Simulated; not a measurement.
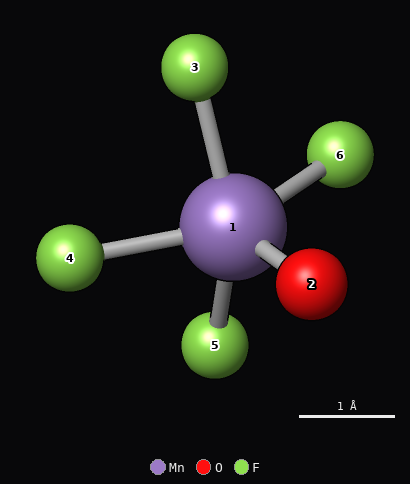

*The input geometry (ball-and-stick view, seen at a tilt; atoms are numbered from 1 in the order of the input). Sticks mark near contacts.*

**MnOF4: single-point calculation**

System: MnOF4, multiplicity 2.
Method: UKS r2SCAN-D4/def2-TZVPD.

The geometry comes from this level: r2SCAN-D4/def2-SVPD.

Input:
```yaml
crystal:
  periodic: [false, false, false]
  atoms:
    - {symbol: Mn, position_ang: [0.000218, -0.000437, 0.112736]}
    - {symbol: O, position_ang: [0.003086, -0.006575, 1.636522]}
    - {symbol: F, position_ang: [1.697627, 0.013053, -0.441850]}
    - {symbol: F, position_ang: [-0.012158, 1.701437, -0.429081]}
    - {symbol: F, position_ang: [-1.699269, -0.009590, -0.435529]}
    - {symbol: F, position_ang: [0.010495, -1.697888, -0.442788]}
basis:
  gaussian: {orbitals: def2-TZVPD, initial_orbitals: start.molden}
magnetization: {spin_polarized: true, initial_magnetization: 1}
hamiltonian: {xc: r2scan, dispersion: d4}
scf: {omitted_lower_state_checks: [starts]}
output: {orbitals: {seedname: orbitals}}
```

Hardware: 4 threads of Arm Neoverse V1, 23 GiB of memory available, shared host.

Run as:
```bash
dft run in.yaml --threads 4 --pin off --events-out ev --progress --plain --max-ram 3916MiB
```

Log:
```
Functional definition: r2SCAN
  name "r2SCAN"
  cite "Furness, Kaplan, Ning, Perdew & Sun, J. Phys. Chem. Lett. 11, 8208 (2020) doi:10.1021/acs.jpclett.0c02405"
  cite "Furness, Kaplan, Ning, Perdew & Sun, J. Phys. Chem. Lett. 11, 9248 (2020) doi:10.1021/acs.jpclett.0c03077"
  parent r2scan
  parameter k0 = 0.174
  parameter k1 = 0.065
  parameter a1 = 4.9479
  exchange = r2scan_x(k0 = k0, k1 = k1, a1 = a1)
  correlation = r2scan_c
these checks for a lower state are left out or cut short: starts
1426 factors; their error is unknown
mean field evaluation 1: about -44235.7166 eV, gradient 5.8e0 eV
mean field evaluation 2: about -44235.8640 eV, gradient 5.0e-1 eV
mean field evaluation 4: about -44235.8549 eV, gradient 1.4e-1 eV
mean field evaluation 8: about -44235.8549 eV, gradient 2.2e-5 eV
mean field -44235.85491828 eV, -1625.6376841073 hartree, gradient 2.2e-5 eV, S^2 0.806374; 0 other end points of the search recorded, 0 dependent functions left out
reference -44235.85495292 eV, -1625.6376853805 hartree; 35, 34 occupied and 213, 214 virtual orbitals, 1426 factors
Total energy: -44235.88262543 eV, -1625.6387023264 hartree
Checks for a lower state left out: starts
```

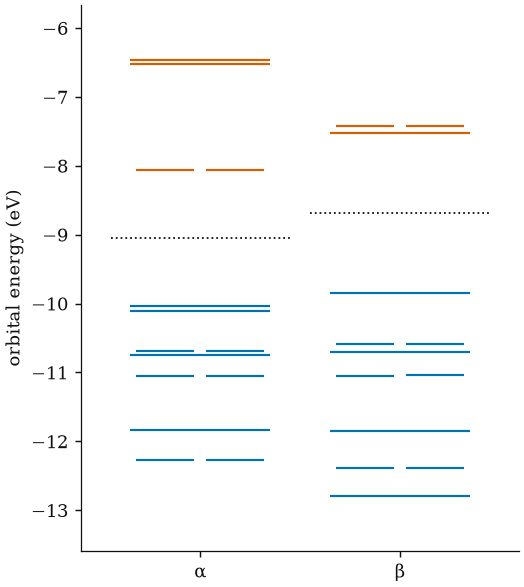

*Orbital energies near the frontier for α and β spins; the dotted line parts filled from empty levels, and levels within 0.02 eV of each other stand side by side.*

α: highest filled −10.04 eV, lowest empty −8.07 eV, 1.97 eV apart; β: highest filled −9.84 eV, lowest empty −7.53 eV, 2.31 eV apart.

Results in brief:

- outcome: converged
- total energy: −44235.8826 eV
- mean-field energy: −44235.8550 eV
- dispersion energy: −0.0277 eV
- ⟨S²⟩: 0.806
- SCF solution under orbital rotations: stable
- HOMO (either spin): −9.84 eV
- LUMO (either spin): −8.07 eV
- wall time: 13 s (CPU time 48 s)
- peak memory: 0.51 GiB
